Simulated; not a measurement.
# GaH₅N₂O: one molecule under many settings

Aim: run GaH₅N₂O under a spread of inputs, and see what each costs and gives.

Program: an electronic-structure code, Gaussian basis. Level of theory: the settings change from run to run. These are calculated values, not measurements.

### 1 The geometry

The structure was relaxed beforehand with PBE0-D4 in a triple-zeta def2 set.

9 atoms, charge 0, spin multiplicity 1.

Atoms are counted from 1 here; the program's logs count them from 0.

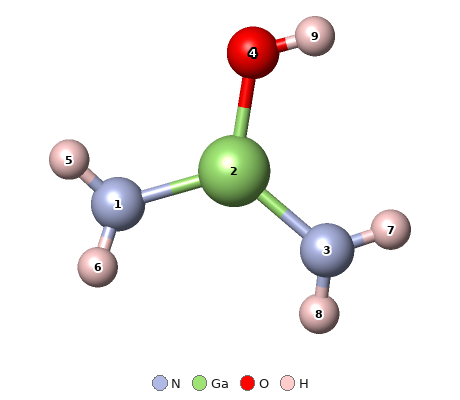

The structure; nitrogen light blue, gallium green, oxygen red, hydrogen pink; atoms are numbered from 1 in the order of the file.

### 2 RPBE/cc-pVTZ-DK

This run has multiplicity 3.

Input file in.yaml:

```yaml
crystal:
  periodic: [false, false, false]
  atoms:
    - {symbol: N, position_ang: [0.039745, 1.555321, -0.880885]}
    - {symbol: Ga, position_ang: [0.239400, 0.005564, 0.039909]}
    - {symbol: N, position_ang: [-1.139454, -1.113283, 0.441867]}
    - {symbol: O, position_ang: [1.911729, -0.372254, 0.548953]}
    - {symbol: H, position_ang: [0.781798, 2.235273, -0.855350]}
    - {symbol: H, position_ang: [-0.857858, 2.003099, -0.957039]}
    - {symbol: H, position_ang: [-0.965004, -2.069477, 0.703013]}
    - {symbol: H, position_ang: [-2.017480, -1.034175, -0.044237]}
    - {symbol: H, position_ang: [2.007124, -1.210078, 1.003768]}
basis:
  gaussian: {orbitals: cc-pVTZ-DK}
magnetization: {spin_polarized: true, initial_magnetization: 2}
hamiltonian: {xc: {name: RPBE}}
```

On the command line:

```console
$ dft run in.yaml --threads 4 --pin off --events-out ev --progress --plain --max-ram 10444MiB
```

Standard output:

```text
Functional definition: RPBE
  name "RPBE"
  cite "Hammer, Hansen & Nørskov, Phys. Rev. B 59, 7413 (1999) doi:10.1103/PhysRevB.59.7413"
  cite "Perdew, Burke & Ernzerhof, Phys. Rev. Lett. 77, 3865 (1996) doi:10.1103/PhysRevLett.77.3865"
  parameter kappa = 0.804
  parameter beta = 0.06672455060314922
  exchange = rpbe_x(kappa = kappa, mu = beta*pi^2/3)
  correlation = pbe_c(beta = beta)
1193 factors; their error is unknown
mean field evaluation 1: about -57986.0160 eV, gradient 7.4e1 eV
mean field evaluation 2: about -57878.9414 eV, gradient 1.5e2 eV
mean field evaluation 4: about -57999.9648 eV, gradient 2.9e1 eV
mean field evaluation 8: about -58004.3138 eV, gradient 1.1e1 eV
mean field evaluation 16: about -58005.1128 eV, gradient 4.9e-1 eV
mean field evaluation 32: about -58005.0981 eV, gradient 2.2e-6 eV
mean field evaluation 64: about -58004.1524 eV, gradient 3.9e0 eV
mean field -58005.09813123 eV, -2131.6480390551 hartree, gradient 2.2e-6 eV, S^2 2.005701; 8 other end points of the search recorded, 0 dependent functions left out
reference -58005.09818002 eV, -2131.6480408480 hartree; 30, 28 occupied and 173, 175 virtual orbitals, 1193 factors
Total energy: -58005.09818002 eV, -2131.6480408480 hartree
Relativity: scalar
```

Wall time 13 s (4 threads of Arm Neoverse V2, shared host); peak memory 0.56 GiB.

⟨S²⟩ 2.006.

### 3 B3LYP/STO-3G

Options: charge +1, multiplicity 2, atoms shaken by 0.08 Å, density fitting with cc-pVTZ-jkfit, D4 dispersion.

Input file in.yaml:

```yaml
crystal:
  periodic: [false, false, false]
  atoms:
    - {symbol: N, position_ang: [0.006114, 1.705426, -0.866298]}
    - {symbol: Ga, position_ang: [0.200282, -0.022066, 0.065363]}
    - {symbol: N, position_ang: [-1.079622, -1.010363, 0.516348]}
    - {symbol: O, position_ang: [1.918943, -0.291384, 0.582283]}
    - {symbol: H, position_ang: [0.781628, 2.177169, -0.759282]}
    - {symbol: H, position_ang: [-0.811747, 2.003672, -1.022809]}
    - {symbol: H, position_ang: [-1.143983, -1.861527, 0.753905]}
    - {symbol: H, position_ang: [-1.996919, -1.064690, -0.126012]}
    - {symbol: H, position_ang: [2.006895, -1.350024, 1.049971]}
basis:
  gaussian: {orbitals: STO-3G, fitting: {mean_field: cc-pVTZ-jkfit}}
total_charge: 1
magnetization: {spin_polarized: true, initial_magnetization: 1}
hamiltonian: {xc: {name: B3LYP}, dispersion: d4}
output: {forces: true}
```

The command is unchanged.

Standard output (excerpt; [...] marks lines left out):

```text
Functional definition: B3LYP
  name "B3LYP"
  cite "Stephens, Devlin, Chabalowski & Frisch, J. Phys. Chem. 98, 11623 (1994) doi:10.1021/j100096a001"
  cite "Becke, Phys. Rev. A 38, 3098 (1988) doi:10.1103/PhysRevA.38.3098"
  cite "Lee, Yang & Parr, Phys. Rev. B 37, 785 (1988) doi:10.1103/PhysRevB.37.785"
  cite "Vosko, Wilk & Nusair, Can. J. Phys. 58, 1200 (1980) doi:10.1139/p80-159"
[...]
594 factors; integrals over basis functions are off by at most 1.7e-2 eV
[...]
mean field -56795.73968612 eV, -2087.2049359298 hartree, gradient 1.1e-5 eV, S^2 0.760173; 6 other end points of the search recorded, 0 dependent functions left out
[...]
reference -56795.73989135 eV, -2087.2049434721 hartree; 29, 28 occupied and 9, 10 virtual orbitals, 594 factors
Total energy: -56795.96184952 eV, -2087.2131002843 hartree
Atom 0 at     0.006114     1.705426    -0.866298 Å, force     4.750284   -14.640011     4.336807 eV/Å
Atom 1 at     0.200282    -0.022066     0.065363 Å, force    -1.463780     0.992302     0.194527 eV/Å
Atom 2 at    -1.079622    -1.010363     0.516348 Å, force     0.184457    12.527252    -7.924079 eV/Å
Atom 3 at     1.918943    -0.291384     0.582283 Å, force    -1.425171    -3.411867     0.975335 eV/Å
Atom 4 at     0.781628     2.177169    -0.759282 Å, force     6.963703     5.707398     0.201100 eV/Å
Atom 5 at    -0.811747     2.003672    -1.022809 Å, force   -10.911780     5.089589    -2.207146 eV/Å
Atom 6 at    -1.143983    -1.861527     0.753905 Å, force     0.521615   -11.792864     4.993098 eV/Å
Atom 7 at    -1.996919    -1.064690    -0.126012 Å, force     1.917735     1.393689     1.266342 eV/Å
Atom 8 at     2.006895    -1.350024     1.049971 Å, force    -0.537063     4.134512    -1.835985 eV/Å
Dipole moment:    -0.449883    -0.300622    -0.029128 e Å
```

Wall time 2.1 s (4 threads of Arm Neoverse V2, shared host).

Largest force 15.991 eV/Å, ⟨S²⟩ 0.760.

### 4 wB97/def2-TZVP

Options: coordinates scaled by 1.12.

Input file in.yaml:

```yaml
crystal:
  periodic: [false, false, false]
  atoms:
    - {symbol: N, position_ang: [0.044514, 1.741959, -0.986591]}
    - {symbol: Ga, position_ang: [0.268128, 0.006231, 0.044698]}
    - {symbol: N, position_ang: [-1.276189, -1.246877, 0.494891]}
    - {symbol: O, position_ang: [2.141136, -0.416925, 0.614828]}
    - {symbol: H, position_ang: [0.875614, 2.503506, -0.957992]}
    - {symbol: H, position_ang: [-0.960801, 2.243471, -1.071884]}
    - {symbol: H, position_ang: [-1.080805, -2.317814, 0.787375]}
    - {symbol: H, position_ang: [-2.259577, -1.158275, -0.049546]}
    - {symbol: H, position_ang: [2.247979, -1.355287, 1.124220]}
basis:
  gaussian: {orbitals: def2-TZVP}
hamiltonian: {xc: {name: wB97}}
output: {forces: true}
```

Same command.

Standard output (excerpt; [...] marks lines left out):

```text
Functional definition: wB97
  name "wB97"
  cite "Chai & Head-Gordon, J. Chem. Phys. 128, 084106 (2008) doi:10.1063/1.2834918"
  cite "Becke, J. Chem. Phys. 107, 8554 (1997) doi:10.1063/1.475007"
[...]
  # The coefficients of nought are those of the uniform gas.
[...]
      + integral(e_c_pw_opposite_spin*poly(b97_u_opposite, 1, cos1, cos2, cos3, cos4))
1049 factors; their error is unknown
339 factors; integrals over basis functions are off by at most 1.5e-5 eV
[...]
mean field -57491.32270324 eV, -2112.7671403260 hartree, gradient 6.4e-5 eV, S^2 0.000000; 0 other end points of the search recorded, 0 dependent functions left out
[...]
reference -57491.32269242 eV, -2112.7671399282 hartree; 29, 29 occupied and 142, 142 virtual orbitals, 1049 factors
Total energy: -57491.32269242 eV, -2112.7671399282 hartree
Atom 0 at     0.044514     1.741959    -0.986591 Å, force    -0.146630     1.220043     0.992089 eV/Å
Atom 1 at     0.268128     0.006231     0.044698 Å, force     0.093583     0.017288     0.017360 eV/Å
Atom 2 at    -1.276189    -1.246877     0.494891 Å, force    -0.321003    -1.084945    -1.117474 eV/Å
Atom 3 at     2.141136    -0.416925     0.614828 Å, force    -2.376765    -2.668761     0.953131 eV/Å
Atom 4 at     0.875614     2.503506    -0.957992 Å, force    -2.918134    -2.617757     0.134868 eV/Å
Atom 5 at    -0.960801     2.243471    -1.071884 Å, force     3.482604    -1.719099     0.546071 eV/Å
Atom 6 at    -1.080805    -2.317814     0.787375 Å, force    -0.584892     3.672316    -1.227739 eV/Å
Atom 7 at    -2.259577    -1.158275    -0.049546 Å, force     3.509016    -0.369285     1.694494 eV/Å
Atom 8 at     2.247979    -1.355287     1.124220 Å, force    -0.737780     3.550199    -1.992799 eV/Å
Dipole moment:    -0.385484    -0.158818     0.013929 e Å
```

Run time: 3.3 s. Hardware: 4 threads of Arm Neoverse V2, shared host; peak memory 0.3 GiB.

Largest force 4.138 eV/Å, dipole 2.00 D.

### 5 PBEsol/cc-pVTZ-DK

Set apart from the defaults: charge +1, multiplicity 2, a point charge of -1.00 e beside it.

Input file in.yaml:

```yaml
crystal:
  periodic: [false, false, false]
  atoms:
    - {symbol: N, position_ang: [0.039745, 1.555321, -0.880885]}
    - {symbol: Ga, position_ang: [0.239400, 0.005564, 0.039909]}
    - {symbol: N, position_ang: [-1.139454, -1.113283, 0.441867]}
    - {symbol: O, position_ang: [1.911729, -0.372254, 0.548953]}
    - {symbol: H, position_ang: [0.781798, 2.235273, -0.855350]}
    - {symbol: H, position_ang: [-0.857858, 2.003099, -0.957039]}
    - {symbol: H, position_ang: [-0.965004, -2.069477, 0.703013]}
    - {symbol: H, position_ang: [-2.017480, -1.034175, -0.044237]}
    - {symbol: H, position_ang: [2.007124, -1.210078, 1.003768]}
basis:
  gaussian: {orbitals: cc-pVTZ-DK, point_charges: [{charge: -1.00, position_ang: [6.809, -0.602, 0.361]}]}
total_charge: 1
magnetization: {spin_polarized: true, initial_magnetization: 1}
hamiltonian: {xc: {name: PBEsol}}
output: {forces: true}
```

The command is unchanged.

Standard output (excerpt; [...] marks lines left out):

```text
Functional definition: PBEsol
  name "PBEsol"
  cite "Perdew et al., Phys. Rev. Lett. 100, 136406 (2008) doi:10.1103/PhysRevLett.100.136406"
  cite "Perdew, Burke & Ernzerhof, Phys. Rev. Lett. 77, 3865 (1996) doi:10.1103/PhysRevLett.77.3865"
  parent pbesol
[...]
1193 factors; their error is unknown
[...]
mean field -57932.02673406 eV, -2128.9627147386 hartree, gradient 1.7e-5 eV, S^2 0.754973; 10 other end points of the search recorded, 0 dependent functions left out
[...]
reference -57932.02677670 eV, -2128.9627163055 hartree; 29, 28 occupied and 174, 175 virtual orbitals, 1193 factors
Total energy: -57932.02677670 eV, -2128.9627163055 hartree
Relativity: scalar
Atom 0 at     0.039745     1.555321    -0.880885 Å, force    -0.174509    -0.395759     0.693381 eV/Å
Atom 1 at     0.239400     0.005564     0.039909 Å, force     1.174067    -0.591266     0.314747 eV/Å
Atom 2 at    -1.139454    -1.113283     0.441867 Å, force     0.082370     0.472606    -0.337025 eV/Å
Atom 3 at     1.911729    -0.372254     0.548953 Å, force    -0.720669     1.165484    -0.667450 eV/Å
Atom 4 at     0.781798     2.235273    -0.855350 Å, force     0.814618     0.463245    -0.319929 eV/Å
Atom 5 at    -0.857858     2.003099    -0.957039 Å, force    -0.721474     0.335865    -0.323858 eV/Å
Atom 6 at    -0.965004    -2.069477     0.703013 Å, force     0.142507    -0.639704     0.434496 eV/Å
Atom 7 at    -2.017480    -1.034175    -0.044237 Å, force    -0.703316     0.043341    -0.253437 eV/Å
Atom 8 at     2.007124    -1.210078     1.003768 Å, force     0.374119    -0.855016     0.460502 eV/Å
Dipole moment:    -0.447307     0.016456    -0.117936 e Å
```

It took 12 s on 4 threads of Arm Neoverse V2, shared host; peak memory 0.53 GiB.

Largest force 1.524 eV/Å, ⟨S²⟩ 0.755.

[end of part 1 of 2]
